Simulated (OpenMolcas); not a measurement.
Run report: SiS, single-point calculation

- system: SiS (silylene, thioxo-), SMILES [Si-]#[S+]
- method: O3LYP/ANO-R3, RKS, sfX2C (OpenMolcas 26.06)

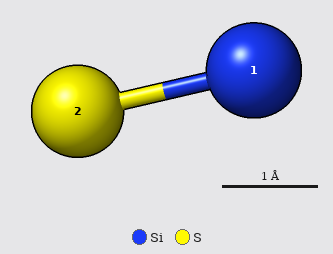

The structure (ball-and-stick view, seen at an oblique angle; atoms are numbered from 1 in the order of the input). Bond lengths as drawn: S–Si 1.93 Å.

## Input
```
>>> EXPORT MOLCAS_PRINT=2

&GATEWAY
 Coord=input.xyz
 Basis=ANO-R3
 Group=NoSym

&SEWARD

&SCF
 KSDFT=O3LYP
 Thresholds=0.001 0.1 0.1 1
 PrOrbitals=1 1
```

## File input.xyz
```
2

Si     0.000000     0.000000     0.000000
S      0.000000     0.000000     1.929321
```

Run on 1 thread of Arm Neoverse V1, 24 GiB of memory available, shared host.

Launch command:
```bash
export MOLCAS_MEM=1860
pymolcas job.input > job.log
```

## Log
```
--- Start Module: gateway ---

                                              &GATEWAY

                       available to each process: 1.9 GB of memory, 1 thread

++    Symmetry information:
      ---------------------

                    Character Table for C1

                             E
                    a        1  x, y, xy, Rz, z, xz, Ry, yz, Rx, I
--

++    Basis set information:
      ----------------------

      Basis set label: SI.ANO-R...6S5P4D2F1G.

      Electronic valence basis set:
      ------------------
      Associated Effective Charge  14.000000 au
      Associated Actual Charge     14.000000 au
      Nuclear Model: Finite nucleus - Gaussian distribution
        Gaussian exponent, Xi/bohr**(-2):  4.34677E+08

      Shell  nPrim  nBasis  Cartesian Spherical Contaminant
         s      16       6        X
         p      11       5        X
         d       7       4                 X
         f       5       2                 X
         g       1       1                 X

      Basis set label: S.ANO-R...6S5P4D3F1G.

      Electronic valence basis set:
      ------------------
      Associated Effective Charge  16.000000 au
      Associated Actual Charge     16.000000 au
      Nuclear Model: Finite nucleus - Gaussian distribution
        Gaussian exponent, Xi/bohr**(-2):  4.04080E+08

      Shell  nPrim  nBasis  Cartesian Spherical Contaminant
         s      17       6        X
         p      11       5        X
         d       7       4                 X
         f       5       3                 X
         g       2       1                 X
--

++    Molecular structure info:
      -------------------------

                    ************************************************
                    **** Cartesian Coordinates / bohr, angstrom ****
                    ************************************************

     Center  Label                x              y              z                     x              y              z
        1      SI1              0.000000       0.000000       0.000000              0.000000       0.000000       0.000000
        2      S2               0.000000       0.000000       3.645888              0.000000       0.000000       1.929321
--

            Nuclear Potential Energy             61.43907373 au

--- Stop Module: gateway /rc=_RC_ALL_IS_WELL_ ---

--- Start Module: seward ---

                                              &SEWARD

                       available to each process: 1.9 GB of memory, 1 thread

               SEWARD will generate:
                  Multipole Moment integrals up to order  2
                  Kinetic Energy integrals
                  Nuclear Attraction integrals (finite nuclei - Gaussian type)
                  One-Electron Hamiltonian integrals
                  Velocity integrals
                  Relativistic X2C integrals
                  Orbital angular momentum around (  0.0000   0.0000   1.9444 )
                  Velocity quadrupole around (  0.0000   0.0000   1.9444 )
                  Atomic mean-field integrals
                  Two-Electron Repulsion integrals

                   Integrals are discarded if absolute value <: 1.00E-14
                   Integral cutoff threshold is set to       <: 1.00E-16

            Nuclear Potential Energy             61.43907373 au

      Basis set specifications :
      Symmetry species         a
      Basis functions          135

--- Stop Module: seward /rc=_RC_ALL_IS_WELL_ ---
--- Module seward spent 9 seconds ---

--- Start Module: scf ---

                                                &SCF

                       available to each process: 1.9 GB of memory, 1 thread

 ###############################################################################
 ###     Minimized-density-differences option turned off!                    ###
 ###############################################################################
++    Input section:
      --------------

      Header of the integral files:

      Cartesian coordinates in angstrom:
      -----------------------------------------------------
      No.  Label        X            Y            Z
      -----------------------------------------------------
       1   SI1        0.00000000   0.00000000   0.00000000
       2   S2         0.00000000   0.00000000   1.92932100
      -----------------------------------------------------
      Nuclear repulsion energy =   61.43907373
--

++    Orbital specifications:
      -----------------------

      Symmetry species               1
                                     a
      Frozen orbitals                0
      Occupied orbitals             15
      Secondary orbitals           120
      Deleted orbitals               0
      Total number of orbitals     135
      Number of basis functions    135
--

      Molecular charge                           0.000

      Numerical integration parameters
      --------------------------------
      Radial quadrature type:                         MHL
      Size of radial grid:                            75
      Lebedev angular grid:                           29
      Angular grid pruned with the crowding factor:  3.00E+00
                                 and fading factor:  6.00E+00
      Screening threshold for integral computation:   1.00E-11
      Radial quadrature accuracy:                     1.00E-25
      Maximum batch size:                             128
      AO values are stored on disk
      The same grid will be used for all iterations.

      DFT functional specifications
      -----------------------------
      Using Libxc version: 6.2.2
      Please cite the following reference:
      S. Lehtola, C. Steigemann, M. J.T. Oliveira, and M. A.L. Marques.,  SoftwareX 7, 1–5 (2018) doi:10.1016/j.softx.2017.11.002

      * O3LYP
        - W.-M. Hoe, A. J. Cohen, and N. C. Handy.,  Chem. Phys. Lett. 341, 319–328 (2001) doi:10.1016/S0009-2614(01)00581-4
        - A. J. Cohen and N. C. Handy.,  Mol. Phys. 99, 607 (2001) doi:10.1080/00268970010023435

++    Optimization specifications:
      ----------------------------

      SCF Algorithm: Conventional
      D(i)-D(i-1) density differences are used
      Number of density matrices in core                 5
      Maximum number of NDDO SCF iterations            400
      Maximum number of HF SCF iterations              400
      Threshold for SCF energy change             1.00E-03
      Threshold for density matrix                1.00E-01
      Threshold for Fock matrix                   1.00E-01
      Threshold for linear dependence             1.00E-09
      Threshold at which DIIS is turned on        1.50E-01
      Maximum depth in the DIIS procedure                5
      Maximum depth in the BFGS Hessian update          30
      Threshold at which QNR/C2DIIS is turned on  7.50E-02
      Threshold for Norm(delta) (QNR/C2DIIS)      1.00E+00
      All orbitals punched on: SCFORB
--

      Input vectors read from INPORB
      Orbital file label: *Guess orbitals

++ Convergence information
                                   O3LYP      iterations: Energy and convergence statistics

Iter     Tot. O3LYP      One-elec.       Two-elec.     Energy      Max Dij or  Max Fij      DNorm      TNorm      AccCon     Time
         Energy          Energy          Energy        Change      Delta Norm                                                in Sec.
   1  -689.275035292 -1115.226766507   364.512657487   0.00E+00    3.65E-01*   1.12E-01*    7.77E+00   2.13E+02   None         1.
   2  -689.264007966 -1120.074300655   369.371218963   1.10E-02*   2.26E-01*   4.66E-02     1.84E+00   2.14E+02   EDIIS        1.
   3  -689.388230642 -1118.694454489   367.867150120  -1.24E-01*   4.86E-01*   4.06E-02     6.62E-01   2.14E+02   EDIIS        1.
   4  -689.257264211 -1115.132679340   364.436341402   1.31E-01*   1.41E-01*   2.43E-02     1.24E+00   2.13E+02   EDIIS        1.
   5  -689.400984992 -1117.286666010   366.446607291  -1.44E-01*   4.07E-02    9.38E-03     4.01E-01   2.13E+02   c2DIIS       1.
   6  -689.411797151 -1117.402837600   366.551966721  -1.08E-02*   5.82E-02    9.59E-03     1.99E-01   2.13E+02   QNRc2DIIS    1.
   7  -689.411468483 -1118.214281520   367.363739310   3.29E-04*   3.32E-02    1.10E-02     2.17E-01   2.14E+02   QNRc2DIIS    1.
   8  -689.413431121 -1117.892806366   367.040301518  -1.96E-03*   9.89E-03    4.08E-03     1.16E-01   2.14E+02   QNRc2DIIS    1.
   9  -689.413585800 -1117.790060018   366.937400491  -1.55E-04    4.77E-04    2.64E-04     3.32E-02   2.13E+02   QNRc2DIIS    1.

       Convergence after   9 Iterations
--

 *****************************************************************************************************************************
 *                                             SCF/KS-DFT Program, Final results                                             *
 *                                                       Final Results                                                       *
 *****************************************************************************************************************************

::    Total KS-DFT energy                            -689.4135857999
      One-electron energy                           -1117.7900600176
      Two-electron energy                             366.9374004908
      Nuclear repulsion energy                         61.4390737269
      Kinetic energy (interpolated)                   698.2989838144
      Virial theorem                                    0.9872756538
      Total spin, S(S+1)                                0.0000000000
      Total spin, S                                     0.0000000000
      Max non-diagonal density matrix element           0.0002664713
      Max non-diagonal Fock matrix element              0.0000876510

      All orbitals with orbital energies smaller than  E(LUMO)+0.5 are printed

++    Molecular orbitals:
      -------------------

      Title: RKS-DFT orbitals

      Molecular orbitals for symmetry species 1: a

          Orbital            1         2         3         4         5         6         7         8         9        10
          Energy          -88.7423  -65.9802   -7.8899   -5.8196   -5.8196   -5.8186   -5.2702   -3.6174   -3.6174   -3.6106
          Occ. No.          2.0000    2.0000    2.0000    2.0000    2.0000    2.0000    2.0000    2.0000    2.0000    2.0000

          Orbital           11        12        13        14        15        16        17        18        19        20
          Energy           -0.6883   -0.4212   -0.2787   -0.2787   -0.2712   -0.0970   -0.0970    0.0193    0.0626    0.1401
          Occ. No.          2.0000    2.0000    2.0000    2.0000    2.0000    0.0000    0.0000    0.0000    0.0000    0.0000

          Orbital           21        22        23        24        25        26        27        28        29        30
          Energy            0.1401    0.1524    0.1574    0.1574    0.1761    0.2172    0.2172    0.2867    0.2867    0.3404
          Occ. No.          0.0000    0.0000    0.0000    0.0000    0.0000    0.0000    0.0000    0.0000    0.0000    0.0000

          Orbital           31
          Energy            0.3404
          Occ. No.          0.0000

--

++    Molecular charges:
      ------------------

      Mulliken charges per centre and basis function type
      ---------------------------------------------------

                SI1     S2
      1s       2.0002  1.9990
      2s       1.9999  1.9940
      2px      2.0000  2.0000
      2pz      2.0003  2.0002
      2py      2.0000  2.0000
      3s       1.7502  1.9432
      3px      0.4477  1.4572
      3pz      0.8268  1.3626
      3py      0.4477  1.4572
      4s       0.0062  0.0411
      3d2+     0.0000  0.0000
      3d1+     0.0582  0.0167
      3d0      0.0440  0.0252
      3d1-     0.0582  0.0167
      3d2-     0.0000  0.0000
      4px     -0.0053  0.0147
      4pz      0.0124 -0.0096
      4py     -0.0053  0.0147
      5s       0.0030 -0.0036
      4d2+     0.0000  0.0000
      4d1+    -0.0004 -0.0000
      4d0     -0.0005 -0.0001
      4d1-    -0.0004 -0.0000
      4d2-     0.0000  0.0000
      5px     -0.0002  0.0012
      5pz      0.0016 -0.0021
      5py     -0.0002  0.0012
      6s       0.0008 -0.0004
      4f3+     0.0000  0.0000
      4f2+     0.0000  0.0000
      4f1+     0.0080  0.0017
      4f0      0.0041  0.0015
      4f1-     0.0080  0.0017
      4f2-     0.0000  0.0000
      4f3-     0.0000  0.0000
      5d2+     0.0000  0.0000
      5d1+    -0.0025  0.0012
      5d0      0.0005  0.0011
      5d1-    -0.0025  0.0012
      5d2-     0.0000  0.0000
      6px     -0.0000  0.0002
      6pz     -0.0012 -0.0011
      6py     -0.0000  0.0002
      5f3+     0.0000  0.0000
      5f2+     0.0000 -0.0000
      5f1+     0.0000  0.0001
      5f0     -0.0000  0.0000
      5f1-     0.0000  0.0001
      5f2-     0.0000  0.0000
      5f3-     0.0000  0.0000
      6d2+     0.0000  0.0000
      6d1+     0.0000  0.0003
      6d0      0.0000  0.0001
      6d1-     0.0000  0.0003
      6d2-     0.0000  0.0000
      5g4+     0.0000  0.0000
      5g3+     0.0000  0.0000
      5g2+     0.0000  0.0000
      5g1+     0.0009  0.0002
      5g0      0.0006  0.0002
      5g1-     0.0009  0.0002
      5g2-     0.0000  0.0000
      5g3-     0.0000  0.0000
      5g4-     0.0000  0.0000
      6f3+     0.0000  0.0000
      6f2+     0.0000 -0.0000
      6f1+     0.0000  0.0002
      6f0      0.0000  0.0000
      6f1-     0.0000  0.0002
      6f2-     0.0000  0.0000
      6f3-     0.0000  0.0000
      Total   13.6616 16.3384

      N-E      0.3384 -0.3384

      Total electronic charge=   30.000000

      Total            charge=   -0.000000
--

++    Static properties:
      ------------------

      LoProp Charges per center

                   SI1      S2
      Nuclear     14.0000  16.0000
      Electronic -13.7693 -16.2307

      Total        0.2307  -0.2307
--

++    Natural Bond Order analysis
      ---------------------------
      Based on LoProp computed density
      -------------------------------------------------------------------------------------
      Atom A       Atom B       Bond Order
        SI1          S2             0.765
      -------------------------------------------------------------------------------------
      NBO located      1.530 electrons involved in    1 bonds.
      NBO located      1.005 non-bonded electrons on atom SI1
      NBO located      0.997 non-bonded electrons on atom SI1
      NBO located      1.000 non-bonded electrons on atom SI1
      NBO located      1.000 non-bonded electrons on atom SI1
      NBO located      1.000 non-bonded electrons on atom SI1
      NBO located      1.004 non-bonded electrons on atom S2
      NBO located      1.001 non-bonded electrons on atom S2
      NBO located      0.999 non-bonded electrons on atom S2
      NBO located      1.000 non-bonded electrons on atom S2
      NBO located      1.000 non-bonded electrons on atom S2
      The remaining    4.104 electrons are to be considered as diffuse
--

++    Molecular properties:
      ---------------------

      Charge (e):
                      =   -0.0000
      Dipole Moment (debye):
      Origin of the operator (angstrom)=    0.0000    0.0000    1.0289
                   X= -4.6205E-13               Y= -2.8437E-13               Z= -1.6508E+00           Total=  1.6508E+00
      Quadrupole Moment (debye*angstrom):
      Origin of the operator (angstrom)=    0.0000    0.0000    1.0289
                  XX= -2.5123E+01              XY=  5.3837E-13              XZ=  1.6462E-13              YY= -2.5123E+01
                  YZ= -1.9244E-13              ZZ= -2.5771E+01
      In traceless form (debye*angstrom)
                  XX=  3.2360E-01              XY=  8.0755E-13              XZ=  2.4693E-13              YY=  3.2360E-01
                  YZ= -2.8865E-13              ZZ= -6.4720E-01
--

--- Stop Module: scf /rc=_RC_ALL_IS_WELL_ ---
--- Module scf spent 9 seconds ---

.##################.
.# Happy landing! #.
.##################.

    Timing: Wall=18.93 User=15.61 System=3.31
```

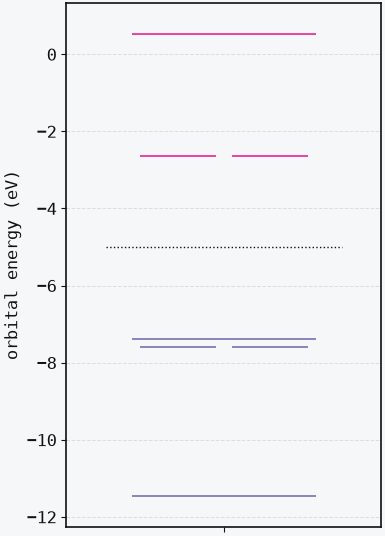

Orbital energies near the frontier; the dotted line parts filled from empty levels, and levels within 0.02 eV of each other stand side by side. Highest filled −7.38 eV, lowest empty −2.64 eV, 4.74 eV apart.

## Key numbers

- outcome: converged
- total energy: −689.413586 hartree
- basis functions: 135
- HOMO: −7.38 eV
- LUMO: −2.64 eV
- dipole moment: 1.65 debye
- wall time: 19 s
- peak memory: 1 GiB

## Notes

These settings are looser than, or depart from, a standard set-up, so the numbers are not reference values for this system.
